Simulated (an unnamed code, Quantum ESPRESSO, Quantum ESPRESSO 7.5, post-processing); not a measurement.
**V(110), 5 layers: capacitance across a vacuum gap**

Aim: potential against charge for V(110), 5 layers facing a metal electrode, and the capacitance that follows.

Main program and level: Quantum ESPRESSO 7.5; plane-wave DFT, LDA, GBRV ultrasoft pseudopotentials (geometry by the unnamed code with PAW datasets; geometry under PBE).

**What experiment says.**

For V (polycrystalline sample, no single face), “Anisotropic work function of elemental crystals” (2019, arxiv:1902.07811) quotes earlier work: work function, loosely compared (polycrystalline sample, no single face) 4.3 eV.

Report form: the programs' logs are mostly left out.

### 1. The structure

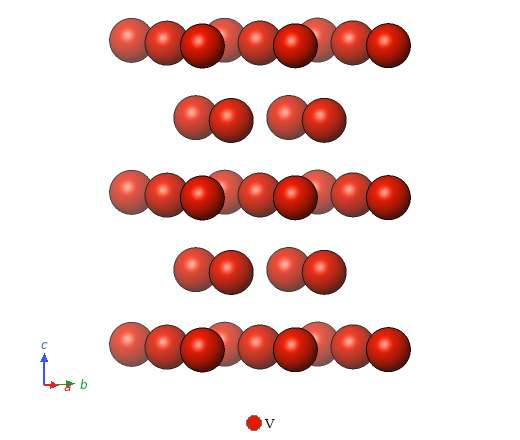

Start, viewed from the side, with the c axis up; vanadium red. 2×2×1 cells are drawn. Some periodic images of atoms are drawn too.

The cell holds 5 atoms: 5 V. Cell: a = 2.615 Å, b = 2.615 Å, c = 23.542 Å, α = 90.0°, β = 90.0°, γ = 70.5°. It derives from V. Vacuum lies along c.

This run has no spin polarisation, although V can carry a moment. A spin-polarised state was not tried and may lie lower.

### 2. Geometry from the unnamed code

The geometry comes first, from a plane-wave PAW code, so that the later runs on this slab share one structure.

The input, input.yaml:

```yaml
crystal:
  lattice:
    - [2.1354624792, -1.51, 0.0]
    - [2.1354624792, 1.51, 0.0]
    - [0.0, 0.0, 23.5418499167]
  atoms:
    - { symbol: V, position: [0.0, 0.0, 0.3185815909] }
    - { symbol: V, position: [0.5, 0.5, 0.4092907955] }
    - { symbol: V, position: [0.0, 0.0, 0.5] }
    - { symbol: V, position: [0.5, 0.5, 0.5907092045] }
    - { symbol: V, position: [0.0, 0.0, 0.6814184091] }
kpoints:
  mp_grid: { grid: [12, 12, 1] }
hamiltonian:
  xc: pbe
scf:
  occupations: { method: fermi_dirac, width: 0.1 }
  convergence: { dr2_threshold: 1.0e-08 }
efield:
  axis: 3
  dipole_correction: true
  ramp_position: 0.97
  ramp_width: 0.04
relax:
  f_tol: 0.01
  constraints: [{ sites: [0, 1, 2] }]
output:
  write_potential: true
  write_density: true
  volumetric_format: npy
```

On the command line:

```console
> dft run input.yaml --threads 4 --pin off --max-ram 8192MiB --backend cpu --events-out ev --progress --plain --runs-dir out
```

Wall time 26 s (4 threads of Arm Neoverse V2, shared host); peak memory 0.52 GiB.

Step by step:

| step | energy less that of the first step (eV) | largest force component (eV/Å) |
| --- | --- | --- |
| 1 | 0.0000 | 0.5512 |
| 2 | -0.0466 | 0.2158 |
| 3 | -0.0525 | 0.0255 |
| 4 | -0.0526 | 0.0073 |

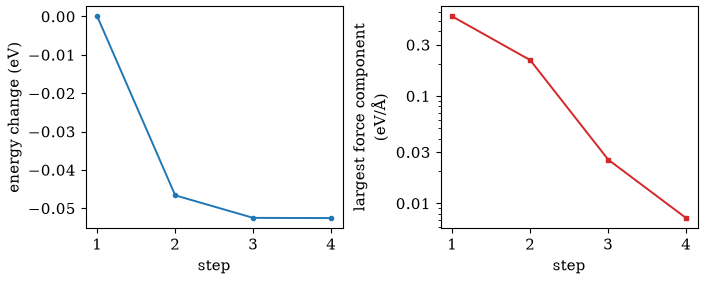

Energy and largest force along the relaxation.

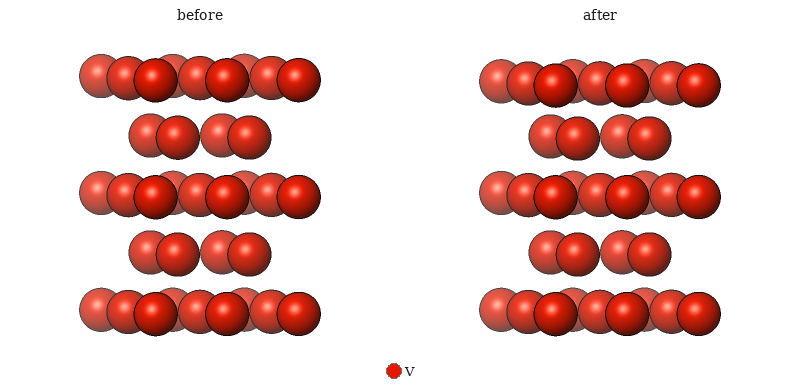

The structure before and after the relaxation, drawn at the same scale.

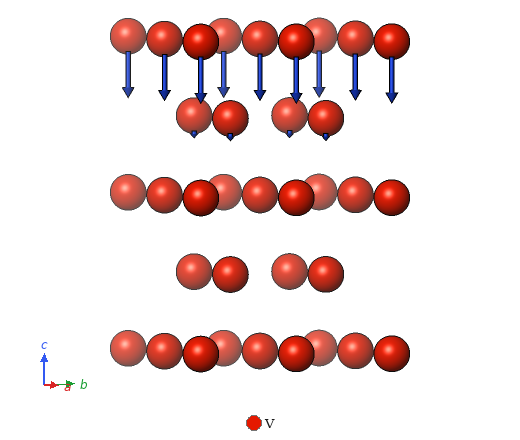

Displacements in the relaxation, exaggerated; the longest in the cell stands for 0.19 Å. 2×2×1 cells are drawn. Some periodic images of atoms are drawn too.

The atoms that moved most (Å):

| atom | dx | dy | dz | length |
| --- | --- | --- | --- | --- |
| V5 | 0.000 | 0.000 | -0.191 | 0.191 |
| V4 | 0.000 | 0.000 | -0.033 | 0.033 |

The relaxed structure:

```xyz
5
Lattice="2.1355 -1.5100 0.0000 2.1355 1.5100 0.0000 0.0000 0.0000 23.5418" Properties=species:S:1:pos:R:3
V     0.0000    0.0000    7.5000
V     2.1355    0.0000    9.6355
V     0.0000    0.0000   11.7709
V     2.1355    0.0000   13.8735
V     0.0000    0.0000   15.8508
```

The relaxation lowers the energy by 11 meV an atom. Held were the atoms numbered 1, 2 and 3; the forces quoted are those on the free ones.

Read from the output:

| Quantity | Value |
| --- | --- |
| free energy | -14560.1927 eV |
| energy at zero smearing | -14560.0469 eV |
| smearing term TS | 0.2917 eV |
| Fermi energy | 4.910 eV |
| symmetry operations | 4 |
| work function of the upper face | 4.687 eV |
| work function of the lower face | 4.767 eV |
| dipole along the normal | 0.002872 e·Å |

### 3. Ground state: charge -0.0193 e

ESM with bc3 puts vacuum below and a metal electrode at the cell's upper end, z = c/2, which holds the counter charge and sets the zero of potential. tot_charge counts missing electrons, so a negative value adds electrons. The energies and forces that the log prints for charged cells are not used here.

Level of this step: plane-wave DFT, LDA, GBRV ultrasoft pseudopotentials (Quantum ESPRESSO 7.5).

The input, q0.in:

```
&control
  prefix = 'q0'
  outdir = './out'
  pseudo_dir = './pseudo'
  calculation = 'scf'
  tprnfor = .true.
/
&system
  ibrav = 0
  nat = 5
  ntyp = 1
  ecutwfc = 40
  ecutrho = 200
  occupations = 'smearing'
  smearing = 'mv'
  degauss = 0.02
  assume_isolated = 'esm'
  esm_bc = 'bc3'
  tot_charge = -0.0193
/
&electrons
  conv_thr = 1e-08
  mixing_beta = 0.4
  electron_maxstep = 120
  mixing_mode = 'local-TF'
/
ATOMIC_SPECIES
  V   50.9415  v_lda_v1.4.uspp.F.UPF
CELL_PARAMETERS angstrom
  2.13546247920000 -1.51000000000000 0.00000000000000
  2.13546247920000 1.51000000000000 0.00000000000000
  0.00000000000000 0.00000000000000 23.54184991670000
ATOMIC_POSITIONS crystal
  V   0.000000000000 0.000000000000 -0.113644579294
  V   0.500000000000 0.500000000000 -0.022935374694
  V   0.000000000000 0.000000000000 0.067773829806
  V   0.500000000000 0.500000000000 0.157086141616
  V   0.000000000000 -0.000000000000 0.241077215668
K_POINTS automatic
  12 12 1 0 0 0
```

On the command line:

```console
> OMP_NUM_THREADS=1 mpirun -n 4 pw.x -nk 4 -in q0.in > q0.out
```

Numbers from this step:

| Item | Value |
| --- | --- |
| Fermi energy | -2.798 eV |
| vacuum line at the lower end of the cell, over the Fermi level | 5.033 eV |
| slope of the potential above | -0.5429 eV/Å |
| vacuum line at the upper end of the cell, over the Fermi level | 2.796 eV |

The potential energy, planar mean oscillates, so the rows of the table below give means over windows of 2.12 Å about each position, cut where the curve ends. Its maxima inside the range that stand out by 2 % of the span (Å: eV): -1.6: -0.685, 0.5: -0.662, 2.6: -0.986, 4.7: -2.05, 8.2: 4.49. Its minima: -2.7: -20.4, -0.5: -20.3, 1.6: -20.1, 3.7: -20.3, 5.7: -20.5.

Electrostatic potential energy of an electron; zero at the Fermi level. Table of potential energy, planar mean by z; means over each step:

| z (Å) | potential energy, planar mean (eV) |
| --- | --- |
| -10.71 | 5.03 |
| -8.59 | 5.03 |
| -6.47 | 5.01 |
| -4.35 | 2.46 |
| -2.23 | -9.83 |
| -0.11 | -9.66 |
| 2.01 | -9.78 |
| 4.13 | -10.5 |
| 6.25 | -8.13 |
| 8.37 | 4.29 |
| 10.49 | 3.49 |

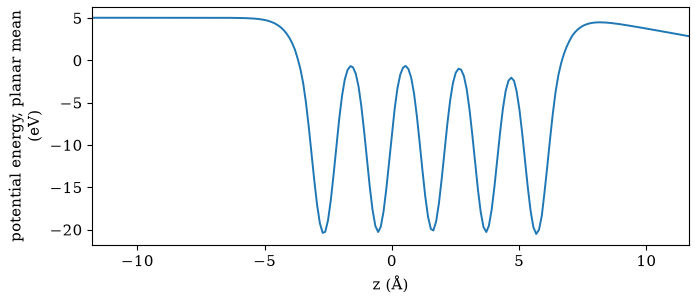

Potential energy, planar mean, plotted against z.

The run needed 50 iterations to bring the estimated error under 1e-08 Ry.

Inside the slab this potential holds the local part of the pseudopotentials, which can be repulsive at the nuclei; only its value in the vacuum has a meaning of its own.

Gauss's law asks for a slope of 180.95 q/A = -0.542 eV/Å in the gap; the run gives -0.543.

### 4. SCF with pw.x: charge -0.0097 e

The charge is stepped; where the run before has converged, its density is the start.

q1.in is the input of step 3 with these lines changed:

```diff
@@ -1,3 +1,3 @@
 &control
-  prefix = 'q0'
+  prefix = 'q1'
   outdir = './out'
@@ -18,3 +18,3 @@
   esm_bc = 'bc3'
-  tot_charge = -0.0193
+  tot_charge = -0.0097
 /
@@ -25,2 +25,3 @@
   mixing_mode = 'local-TF'
+  startingpot = 'file'
 /
```

On the command line:

```console
> cp -r out/q0.save out/q1.save
> OMP_NUM_THREADS=1 mpirun -n 4 pw.x -nk 4 -in q1.in > q1.out
```

Numbers from this step:

| Item | Value |
| --- | --- |
| Fermi energy | -3.866 eV |
| vacuum line at the lower end of the cell, over the Fermi level | 5.022 eV |
| slope of the potential above | -0.2728 eV/Å |
| vacuum line at the upper end of the cell, over the Fermi level | 3.865 eV |

The electrode's potential over the Fermi level goes from 2.796 to 3.865 eV, the far face's from 5.033 to 5.022 eV.

### 5. Self-consistent run

q2.in is the input of step 4 with these lines changed:

```diff
@@ -1,3 +1,3 @@
 &control
-  prefix = 'q1'
+  prefix = 'q2'
   outdir = './out'
@@ -18,3 +18,3 @@
   esm_bc = 'bc3'
-  tot_charge = -0.0097
+  tot_charge = 0.0
 /
```

On the command line:

```console
> cp -r out/q1.save out/q2.save
> OMP_NUM_THREADS=1 mpirun -n 4 pw.x -nk 4 -in q2.in > q2.out
```

Read from the output:

- Fermi energy: -4.966 eV
- vacuum line at the lower end of the cell, over the Fermi level: 5.032 eV
- slope of the potential above: 2.46e-4 eV/Å
- vacuum line at the upper end of the cell, over the Fermi level: 4.966 eV

The run needed 35 iterations to bring the estimated error under 1e-08 Ry.

The electrode's potential over the Fermi level goes from 3.865 to 4.966 eV, the far face's from 5.022 to 5.032 eV.

### 6. Self-consistent run: charge 0.0097 e

q3.in is the input of step 5 with these lines changed:

```diff
@@ -1,3 +1,3 @@
 &control
-  prefix = 'q2'
+  prefix = 'q3'
   outdir = './out'
@@ -18,3 +18,3 @@
   esm_bc = 'bc3'
-  tot_charge = 0.0
+  tot_charge = 0.0097
 /
```

On the command line:

```console
> cp -r out/q2.save out/q3.save
> OMP_NUM_THREADS=1 mpirun -n 4 pw.x -nk 4 -in q3.in > q3.out
```

Numbers from this step:

- Fermi energy: -6.083 eV
- vacuum line at the lower end of the cell, over the Fermi level: 5.029 eV
- slope of the potential above: 0.2734 eV/Å
- vacuum line at the upper end of the cell, over the Fermi level: 6.084 eV

The electrode's potential over the Fermi level goes from 4.966 to 6.084 eV, the far face's from 5.032 to 5.029 eV.

### 7. SCF with pw.x: charge 0.0193 e

q4.in is the input of step 6 with these lines changed:

```diff
@@ -1,3 +1,3 @@
 &control
-  prefix = 'q3'
+  prefix = 'q4'
   outdir = './out'
@@ -18,3 +18,3 @@
   esm_bc = 'bc3'
-  tot_charge = 0.0097
+  tot_charge = 0.0193
 /
```

On the command line:

```console
> cp -r out/q3.save out/q4.save
> OMP_NUM_THREADS=1 mpirun -n 4 pw.x -nk 4 -in q4.in > q4.out
```

This step gave:

```
Fermi energy                                                   : -7.202 eV
vacuum line at the lower end of the cell, over the Fermi level : 5.033 eV
slope of the potential above                                   : 0.5438 eV/Å
vacuum line at the upper end of the cell, over the Fermi level : 7.204 eV
```

The electrode's potential over the Fermi level goes from 6.084 to 7.204 eV, the far face's from 5.029 to 5.033 eV.

### 8. SCF with pw.x: charge 0.0387 e

q5.in is the input of step 7 with these lines changed:

```diff
@@ -1,3 +1,3 @@
 &control
-  prefix = 'q4'
+  prefix = 'q5'
   outdir = './out'
@@ -18,3 +18,3 @@
   esm_bc = 'bc3'
-  tot_charge = 0.0193
+  tot_charge = 0.0387
 /
```

On the command line:

```console
> cp -r out/q4.save out/q5.save
> OMP_NUM_THREADS=1 mpirun -n 4 pw.x -nk 4 -in q5.in > q5.out
```

Numbers from this step:

- Fermi energy: -9.502 eV
- vacuum line at the lower end of the cell, over the Fermi level: 5.034 eV
- slope of the potential above: 1.090 eV/Å
- vacuum line at the upper end of the cell, over the Fermi level: 9.505 eV

The electrode's potential over the Fermi level goes from 7.204 to 9.505 eV, the far face's from 5.033 to 5.034 eV.

Gauss's law asks for a slope of 180.95 q/A = 1.086 eV/Å in the gap; the run gives 1.090.

Each curve counts from the Fermi level of its own run.

The potential energy (potential at -0.0193 e) oscillates, so the rows of the table below give means over windows of 2.12 Å about each position, cut where the curve ends. Its maxima inside the range that stand out by 2 % of the span (Å: eV): -1.6: -0.685, 0.5: -0.662, 2.6: -0.986, 4.7: -2.05, 8.2: 4.49. Its minima: -2.7: -20.4, -0.5: -20.3, 1.6: -20.1, 3.7: -20.3, 5.7: -20.5.

The runs together. Table of potential energy by z; means over each step:

| z (Å) | potential at -0.0193 e (eV) | potential at -0.0097 e (eV) | potential at 0 e (eV) | potential at 0.0097 e (eV) | potential at 0.0193 e (eV) | potential at 0.0387 e (eV) |
| --- | --- | --- | --- | --- | --- | --- |
| -10.71 | 5.03 | 5.02 | 5.03 | 5.03 | 5.03 | 5.03 |
| -8.59 | 5.03 | 5.02 | 5.03 | 5.03 | 5.03 | 5.03 |
| -6.47 | 5.01 | 5.00 | 5.01 | 5.01 | 5.01 | 5.01 |
| -4.35 | 2.46 | 2.45 | 2.46 | 2.46 | 2.46 | 2.47 |
| -2.23 | -9.83 | -9.84 | -9.83 | -9.84 | -9.83 | -9.83 |
| -0.11 | -9.66 | -9.66 | -9.66 | -9.66 | -9.66 | -9.65 |
| 2.01 | -9.78 | -9.78 | -9.78 | -9.78 | -9.77 | -9.77 |
| 4.13 | -10.5 | -10.5 | -10.5 | -10.5 | -10.5 | -10.5 |
| 6.25 | -8.13 | -8.14 | -8.15 | -8.15 | -8.16 | -8.17 |
| 8.37 | 4.29 | 4.49 | 4.70 | 4.93 | 5.16 | 5.65 |
| 10.49 | 3.49 | 4.21 | 4.96 | 5.73 | 6.51 | 8.11 |

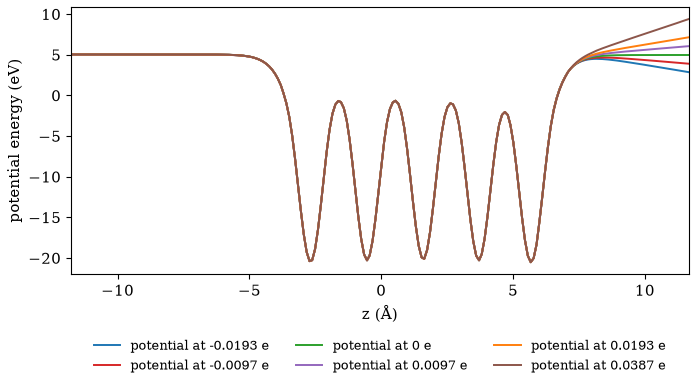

Potential energy, plotted against z.

### 9. Potential against charge, and the capacitance

Numbers from this step:

| Item | Value |
| --- | --- |
| mean capacitance (straight-line fit) | 2.146 μF/cm² |
| effective gap ε₀/C | 4.125 Å |

Electrode's potential less the Fermi level against charge of the slab:

| charge of the slab (1e13 e/cm²) | electrode's potential less the Fermi level (eV) |
| --- | --- |
| -2.99 | 2.80 |
| -1.50 | 3.87 |
| 0.00 | 4.97 |
| 1.50 | 6.08 |
| 2.99 | 7.20 |
| 6.00 | 9.51 |

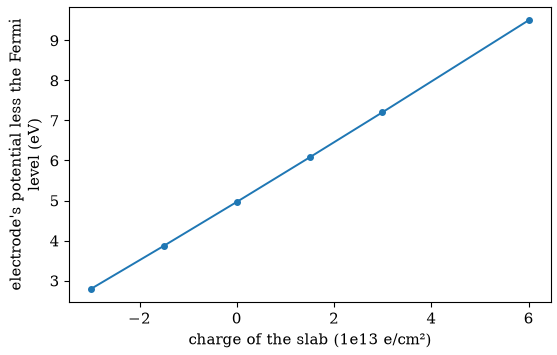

Electrode's potential less the Fermi level, plotted against charge of the slab.

Differential capacitance against charge of the slab:

| charge of the slab (1e13 e/cm²) | differential capacitance (μF/cm²) |
| --- | --- |
| -2.25 | 2.23 |
| -0.75 | 2.19 |
| 0.75 | 2.16 |
| 2.25 | 2.13 |
| 4.50 | 2.09 |

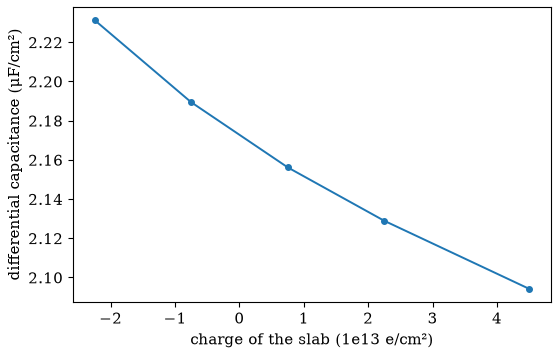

Differential capacitance against charge of the slab.

### 10. Self-consistent run: constant Fermi level -3.5 eV

GC-SCF turns the question round: the Fermi level is set (gcscf_mu, against the electrode) and the charge is found.

mu0.in is the input of step 8 with these lines changed:

```diff
@@ -1,3 +1,3 @@
 &control
-  prefix = 'q5'
+  prefix = 'mu0'
   outdir = './out'
@@ -18,10 +18,14 @@
   esm_bc = 'bc3'
-  tot_charge = 0.0387
+  lgcscf = .true.
+  gcscf_mu = -3.5
+  gcscf_conv_thr = 0.001
 /
 &electrons
-  conv_thr = 1e-08
-  mixing_beta = 0.4
-  electron_maxstep = 120
-  mixing_mode = 'local-TF'
-  startingpot = 'file'
+  conv_thr = 1e-09
+  mixing_beta = 0.2
+  electron_maxstep = 160
+  mixing_mode = 'TF'
+  diagonalization = 'rmm-davidson'
+  diago_rmm_conv = .false.
+  diago_full_acc = .true.
 /
```

On the command line:

```console
> OMP_NUM_THREADS=1 mpirun -n 4 pw.x -nk 4 -in mu0.in > mu0.out
```

This step gave:

* Fermi energy: -3.500 eV
* charge found by GC-SCF: -0.01296 e
* vacuum line at the lower end of the cell, over the Fermi level: 5.035 eV
* slope of the potential above: -0.3646 eV/Å
* vacuum line at the upper end of the cell, over the Fermi level: 3.499 eV

The potential energy, planar mean oscillates, so the rows of the table below give means over windows of 2.12 Å about each position, cut where the curve ends. Its maxima inside the range that stand out by 2 % of the span (Å: eV): -1.6: -0.683, 0.5: -0.660, 2.6: -0.983, 4.7: -2.05, 8.3: 4.59. Its minima: -2.7: -20.4, -0.5: -20.3, 1.6: -20.1, 3.7: -20.3, 5.7: -20.5.

Electrostatic potential energy of an electron; zero at the Fermi level. The potential energy, planar mean by z; means over each step:

| z (Å) | potential energy, planar mean (eV) |
| --- | --- |
| -10.71 | 5.03 |
| -8.59 | 5.03 |
| -6.47 | 5.01 |
| -4.35 | 2.47 |
| -2.23 | -9.83 |
| -0.11 | -9.65 |
| 2.01 | -9.78 |
| 4.13 | -10.5 |
| 6.25 | -8.14 |
| 8.37 | 4.42 |
| 10.49 | 3.96 |

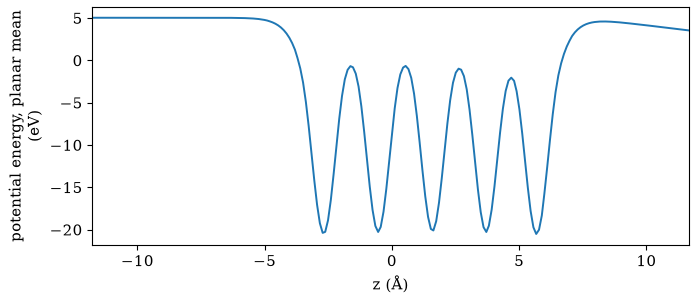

Potential energy, planar mean, plotted against z.

Gauss's law asks for a slope of 180.95 q/A = -0.364 eV/Å in the gap; the run gives -0.365.

### 11. Ground state: constant Fermi level -4.0 eV

mu1.in is the input of step 10 with these lines changed:

```diff
@@ -1,3 +1,3 @@
 &control
-  prefix = 'mu0'
+  prefix = 'mu1'
   outdir = './out'
@@ -19,3 +19,3 @@
   lgcscf = .true.
-  gcscf_mu = -3.5
+  gcscf_mu = -4.0
   gcscf_conv_thr = 0.001
```

On the command line:

```console
> OMP_NUM_THREADS=1 mpirun -n 4 pw.x -nk 4 -in mu1.in > mu1.out
```

This step gave:

```
Fermi energy                                                   : -4.000 eV
charge found by GC-SCF                                         : -0.008489 e
vacuum line at the lower end of the cell, over the Fermi level : 5.019 eV
slope of the potential above                                   : -0.2387 eV/Å
vacuum line at the upper end of the cell, over the Fermi level : 3.999 eV
```

Gauss's law asks for a slope of 180.95 q/A = -0.238 eV/Å in the gap; the run gives -0.239.

(Part 1 of 2 ends here.)

[Logs are printed without paths, hosts, clocks, repeated set-up lines and the standing remarks that a program may print on its own settings, such as how far it seeks lower states.]

[Hosts, paths, dates, database ids (printed as entryN), source tags and the programs' standing remarks are cut or masked in the printed files.]

[Maps of the electrostatic potential energy from the unnamed code leave out the sawtooth potential of an applied field or a dipole correction, so their vacuum need not be flat; planar profiles and work functions include it.]
